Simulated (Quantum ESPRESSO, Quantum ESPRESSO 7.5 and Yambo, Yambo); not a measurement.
## Quasiparticle gap of WS2 (2H monolayer) in Yambo

How does a plane-wave GW calculation on WS2 (2H monolayer) run from the first input to the gap?

Method: PBE and many-body steps on it, plane waves, in Quantum ESPRESSO 7.5 and Yambo 5.3.0.

**Experimental background.**

- Gap 2.238 ± 0.003 eV: free-particle direct gap at K; magneto-absorption of Rydberg excitons; 4 K; monolayer (exfoliated monolayer encapsulated in hBN) (“Revealing exciton masses and dielectric properties of monolayer semiconductors with high magnetic fields”, 2019, pmc:6744484).

- Gap 2.4 eV: quasiparticle gap, n=1 energy plus inferred exciton binding energy; reflectance contrast spectroscopy with empirical scaling; 70 K; monolayer (exfoliated uncapped monolayer on fused silica) on fused silica (“Coulomb engineering of the bandgap and excitons in two-dimensional materials”, 2017, pmc:5418602).

- Gap 2.14 eV: transport (quasiparticle) gap of monolayer from electron and hole threshold voltage difference; ionic liquid gated FET transport; 240 K; monolayer (exfoliated monolayer on SiO2/Si covered by DEME-TFSI ionic liquid) (“Mono- and Bilayer WS2 Light-Emitting Transistors”, 2014, arxiv:1403.7551).

- Gap 1.96 eV: optical gap, A exciton emission from PL; photoluminescence, 532 nm excitation; 295 K; monolayer (as-grown CVD single crystals on hydrogen-etched c-plane sapphire) on Al2O3 (0001) (“Thermal stability of monolayer WS2 in BEOL conditions”, 2020, arxiv:2012.09046).

- Gap 2.73 eV: single-particle (quasiparticle) direct gap at K; two-photon photoluminescence excitation; monolayer (mechanically exfoliated monolayer) (“Exciton Binding Energy of Monolayer WS2”, 2014, arxiv:1403.5108).

This is a selection; 30 further reports are not listed.

This is a report of a sequence of runs, with most program output left out.

## Step 1: The structure

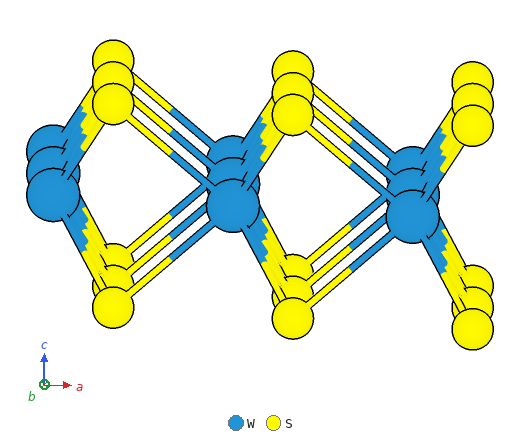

Start, viewed nearly edge on; tungsten blue, sulfur yellow. 3×3×1 cells are drawn.

The cell holds 3 atoms: 1 W and 2 S. Its edges and angles: a = 3.187 Å, b = 3.187 Å, c = 16.000 Å, α = 90.0°, β = 90.0°, γ = 120.0°. Vacuum lies along c.

The structure was relaxed with PBE. The runs that relaxed it are not among those shown.

## Step 2: Ground state

This step: Quantum ESPRESSO 7.5; DFT, PBE with spin-orbit coupling, plane waves, norm-conserving pseudopotentials.

The ground-state density comes first.

The input, pw.in:

```
&control
  calculation = 'scf'
  prefix = 'x'
  outdir = 'o'
  pseudo_dir = 'pseudo'
/
&system
  ibrav = 0
  nat = 3
  ntyp = 2
  ecutwfc = 62.0
  nbnd = 36
  force_symmorphic = .true.
  noncolin = .true.
  lspinorb = .true.
/
&electrons
  conv_thr = 1e-10
  electron_maxstep = 80
  mixing_beta = 0.5
/
ATOMIC_SPECIES
  W 183.84 W.upf
  S 32.06 S.upf
CELL_PARAMETERS angstrom
  3.1870569639 0.0000000000 0.0000000000
  -1.5935284820 2.7600722941 0.0000000000
  0.0000000000 0.0000000000 16.0000000000
ATOMIC_POSITIONS crystal
  W 0.3333333333 0.6666666667 0.5000000000
  S 0.6666666667 0.3333333333 0.5982117567
  S 0.6666666667 0.3333333333 0.4017882433
K_POINTS automatic
  12 12 1 0 0 0
```

Run with:

```sh
$ OMP_NUM_THREADS=1 mpirun -n 4 pw.x -nk 4 -in pw.in > pw.out
```

Elapsed: 82 s, on 4 MPI ranks of Arm Neoverse V1, shared host; peak memory 0.88 GiB; 5.5 min of CPU time.

This step gave:

| Property | Result |
| --- | --- |
| total energy | -2671.1275 eV |
| gap | 1.555 eV |
| k of the valence top | 0.3333, 0.3333, 0 |
| k of the conduction bottom | 0.3333, 0.3333, 0 |
| least direct gap | 1.555 eV |

The gap is direct, at (0.333, 0.333, 0.000).

## Step 3: Bands along the symmetry lines

The cheap functional maps the bands first; the places of the edges decide which points the dearer methods must see.

The input, pw.in:

```
&control
  calculation = 'bands'
  prefix = 'x'
  outdir = 'o'
  pseudo_dir = 'pseudo'
/
&system
  ibrav = 0
  nat = 3
  ntyp = 2
  ecutwfc = 62.0
  nbnd = 38
  force_symmorphic = .true.
  noncolin = .true.
  lspinorb = .true.
/
&electrons
  conv_thr = 1e-9
  electron_maxstep = 80
  diago_full_acc = .true.
  diago_thr_init = 5e-6
/
ATOMIC_SPECIES
  W 183.84 W.upf
  S 32.06 S.upf
CELL_PARAMETERS angstrom
  3.1870569639 0.0000000000 0.0000000000
  -1.5935284820 2.7600722941 0.0000000000
  0.0000000000 0.0000000000 16.0000000000
ATOMIC_POSITIONS crystal
  W 0.3333333333 0.6666666667 0.5000000000
  S 0.6666666667 0.3333333333 0.5982117567
  S 0.6666666667 0.3333333333 0.4017882433
K_POINTS crystal
  25
  0.00000000 0.00000000 0.00000000 1
  0.06250000 0.00000000 0.00000000 1
  0.12500000 0.00000000 0.00000000 1
  0.18750000 0.00000000 0.00000000 1
  0.25000000 0.00000000 0.00000000 1
  0.31250000 0.00000000 0.00000000 1
  0.37500000 0.00000000 0.00000000 1
  0.43750000 0.00000000 0.00000000 1
  0.50000000 0.00000000 0.00000000 1
  0.47916667 0.04166667 0.00000000 1
  0.45833333 0.08333333 0.00000000 1
  0.43750000 0.12500000 0.00000000 1
  0.41666666 0.16666666 0.00000000 1
  0.39583333 0.20833333 0.00000000 1
  0.37500000 0.25000000 0.00000000 1
  0.35416666 0.29166666 0.00000000 1
  0.33333333 0.33333333 0.00000000 1
  0.29166666 0.29166666 0.00000000 1
  0.25000000 0.25000000 0.00000000 1
  0.20833333 0.20833333 0.00000000 1
  0.16666666 0.16666666 0.00000000 1
  0.12500000 0.12500000 0.00000000 1
  0.08333333 0.08333333 0.00000000 1
  0.04166667 0.04166667 0.00000000 1
  0.00000000 0.00000000 0.00000000 1
```

It took 32 s on 4 MPI ranks; peak memory 0.56 GiB; 2.1 min of CPU time.

Numbers from this step:

- gap: 1.555 eV
- k of the valence top: 0.3333, 0.3333, 0
- k of the conduction bottom: 0.3333, 0.3333, 0
- least direct gap: 1.555 eV

The gap is 1.555 eV, as in the run before at this level.

The electronic bands at the labelled points (eV, zero at the top of the highest filled band):

```csv
point,band 23,band 24,band 25,band 26,band 27,band 28,band 29,band 30
Γ,-1.73,-1.73,-0.24,-0.24,2.57,2.57,2.60,2.60
M,-1.55,-1.55,-1.09,-1.09,2.53,2.53,3.09,3.09
K,-2.63,-2.56,-0.43,0.00,1.55,1.59,3.09,3.11
Γ,-1.73,-1.73,-0.24,-0.24,2.57,2.57,2.60,2.60
```

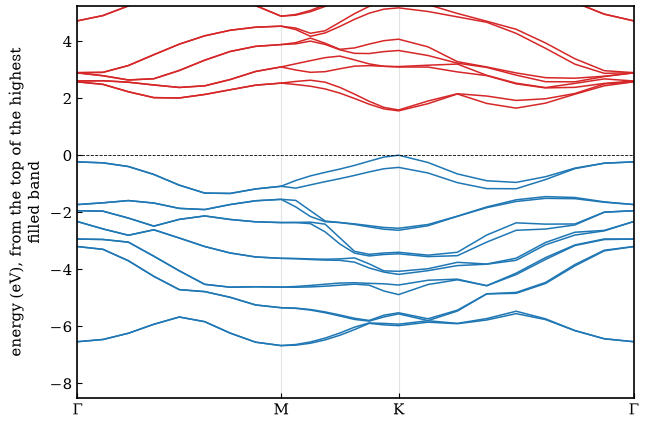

Electronic bands along the path; lines of filled and empty bands in two colours.

## Step 4: Empty states on the mesh, 6×6×1 mesh, 178 bands

The sums over transitions need many empty states on a uniform mesh; this step solves for them.

The input, pw.in:

```
&control
  calculation = 'nscf'
  prefix = 'x'
  outdir = 'o'
  pseudo_dir = 'pseudo'
/
&system
  ibrav = 0
  nat = 3
  ntyp = 2
  ecutwfc = 62.0
  nbnd = 178
  force_symmorphic = .true.
  noncolin = .true.
  lspinorb = .true.
/
&electrons
  conv_thr = 1e-9
  electron_maxstep = 80
  diago_full_acc = .true.
  diago_thr_init = 5e-6
/
ATOMIC_SPECIES
  W 183.84 W.upf
  S 32.06 S.upf
CELL_PARAMETERS angstrom
  3.1870569639 0.0000000000 0.0000000000
  -1.5935284820 2.7600722941 0.0000000000
  0.0000000000 0.0000000000 16.0000000000
ATOMIC_POSITIONS crystal
  W 0.3333333333 0.6666666667 0.5000000000
  S 0.6666666667 0.3333333333 0.5982117567
  S 0.6666666667 0.3333333333 0.4017882433
K_POINTS automatic
  6 6 1 0 0 0
```

Elapsed: 81 s, on 4 MPI ranks; peak memory 1.2 GiB.

This step gave:

* gap: 1.555 eV
* k of the valence top: 0.3333, 0.3333, 0
* k of the conduction bottom: 0.3333, 0.3333, 0
* least direct gap: 1.555 eV
* k points computed: 7
* lowest point of the top converged band, above the valence top: 34.63 eV

On this mesh the gap is 1.555 eV.

## Step 5: Conversion and set-up

This step: Yambo 5.3.0; conversion and set-up on PBE with spin-orbit coupling, plane waves, norm-conserving pseudopotentials.

The states are converted to the many-body program's format and the q mesh is built.

Run with:

```sh
$ (cd o/x.save; p2y > p2y.log; mv SAVE ../..); yambo > setup.log
```

## Step 6: Screening and self-energy, 6×6×1 mesh, 178 bands, screening to 129.3 eV

Now the one-shot GW correction: screening in the RPA, then the self-energy of the levels asked for.

This step: G0W0 on PBE with spin-orbit coupling, plane waves, norm-conserving pseudopotentials.

The input, gw3.in:

```
HF_and_locXC
gw0
dyson
ppa
em1d
rim_cut
rim_w
RandQpts= 3000000
RandGvec= 100 RL
CUTGeo= "slab z"
RandGvecW= 9 RL
EXXRLvcs= 62 Ry
VXCRLvcs= 248 Ry
Chimod= "HARTREE"
% BndsRnXp
 1 | 178 |
%
NGsBlkXp= 9.5 Ry
% LongDrXp
 1 | 1 | 0 |
%
% GbndRnge
 1 | 178 |
%
DysSolver= "n"
ExtendOut
PPAPntXp= 27.21138 eV
% QPkrange
 7 | 7 | 23 | 30 |
 1 | 1 | 23 | 30 |
%
```

Run with:

```sh
$ OMP_NUM_THREADS=1 mpirun -n 4 yambo -F gw3.in -J gw3 -C gw3 > gw3.log
```

This step gave:

```yaml
g0w0_gap_on_the_points_computed: 2.611 eV
starting_gap_on_the_mesh: 1.555 eV
k_of_the_valence_top: 0.3333, 0.3333, 0
k_of_the_conduction_bottom: 0.3333, 0.3333, 0
least_direct_g0w0_gap_on_the_computed_points: 2.611 eV
z_at_the_valence_top: 0.7544
z_at_the_conduction_bottom: 0.7513
```

The gap on the mesh goes from 1.56 eV to 2.61 eV, a correction of +1.06 eV.

Limits: finite bands, cutoff and mesh. v1 is the top filled band, c1 the lowest empty one. The levels before and after the correction (eV, zero at the valence-band top of each column):

```csv
,conduction bottom,valence top
Kohn-Sham,1.56,0.00
G0W0,2.61,0.00
```

```csv
,level,energy (eV)
Kohn-Sham,(0.333 0.333 0) v4,-2.632
Kohn-Sham,(0.333 0.333 0) v3,-2.562
Kohn-Sham,(0.333 0.333 0) v2,-0.428
Kohn-Sham,(0.333 0.333 0) v1,0.000
Kohn-Sham,(0.333 0.333 0) c1,1.555
Kohn-Sham,(0.333 0.333 0) c2,1.585
Kohn-Sham,(0.333 0.333 0) c3,3.092
Kohn-Sham,(0.333 0.333 0) c4,3.107
G0W0,(0.333 0.333 0) v4,-3.168
G0W0,(0.333 0.333 0) v3,-3.110
G0W0,(0.333 0.333 0) v2,-0.389
G0W0,(0.333 0.333 0) v1,0.000
G0W0,(0.333 0.333 0) c1,2.611
G0W0,(0.333 0.333 0) c2,2.633
G0W0,(0.333 0.333 0) c3,4.072
G0W0,(0.333 0.333 0) c4,4.106
```

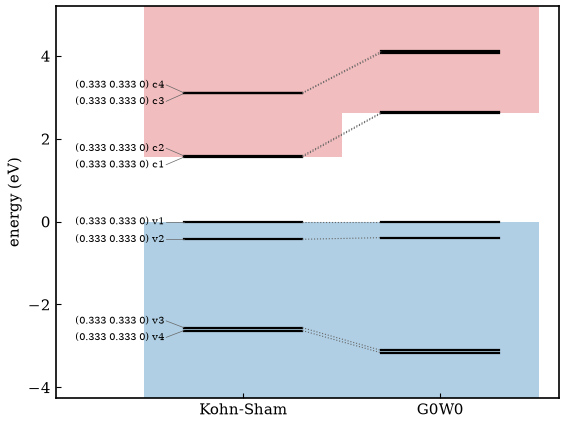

Levels before and after the correction. Shaded: valence and conduction bands.

## Step 7: Where the time went

Times are wall times on the hardware named with each run, good to a factor of about two.

```csv
step,time,memory (GiB)
ground state,82 s,0.88
bands along the symmetry lines,32 s,0.56
empty states on the mesh,81 s,1.2
```

## Step 8: Results

```
PBE gap              : 1.55 eV, direct
G0W0 gap on the mesh : 2.61 eV
GW settings          : 6×6×1 mesh, 178 bands, screening to 129.3 eV, Godby-Needs plasmon pole
known limits         : not at the basis limit
```

**Reading.** G0W0 moves the gap on the mesh from 1.56 eV to 2.61 eV (+1.06 eV), with Z of 0.75 and 0.75 at the edges. Only 2 of the mesh's irreducible points were corrected, so a valley elsewhere could overtake. The dearest step here is «screening and self-energy». Against experiment, by G0W0@PBE: the direct gap of 2.61 eV lies +0.37 eV from the measured 2.238 ± 0.003 eV (electronic, 4 K, encapsulated, 2019); the gap of 2.61 eV lies +0.21 eV from the measured 2.4 eV (electronic, 70 K, on fused silica, 2017); the gap of 2.61 eV lies +0.47 eV from the measured 2.14 eV (transport, 240 K, 2014); the direct gap of 2.61 eV lies +0.65 eV from the measured 1.96 eV (exciton, 295 K, on Al2O3 (0001), 2020); the direct gap of 2.61 eV lies −0.12 eV from the measured 2.73 eV (electronic, 2014). An exciton line or allowed optical edge lies below the quasiparticle gap by the binding energy; a forbidden edge can push the onset above it. The computed sheet is free-standing; a substrate or cover screens it further and lowers both gap and binding, while the exciton line moves little. The calculation has static nuclei and no excitons; a measured gap holds zero-point and thermal motion, which mostly lowers it. Bands and cutoff are finite, so the gap is not at the basis limit. The miss can reach some tenths of an eV and take either sign; the mesh is an error of its own. In the G0W0 run levels were corrected at 2 k points alone, so a gap called «on the mesh» is the least over those, and an edge elsewhere would be missed.

[Paths, hosts, dates, memory and timing lines, banners, echoed tables and standing remarks are left out of the program output.]

[Logs are printed without paths, hosts, clocks, repeated set-up lines and the standing remarks that a program may print on its own settings, such as how far it seeks lower states.]

[Runs of the session that timed out or met a known fault of the program may be left out.]

[Hosts, paths, dates, database ids (printed as entryN), source tags and the programs' standing remarks are cut or masked in the printed files.]
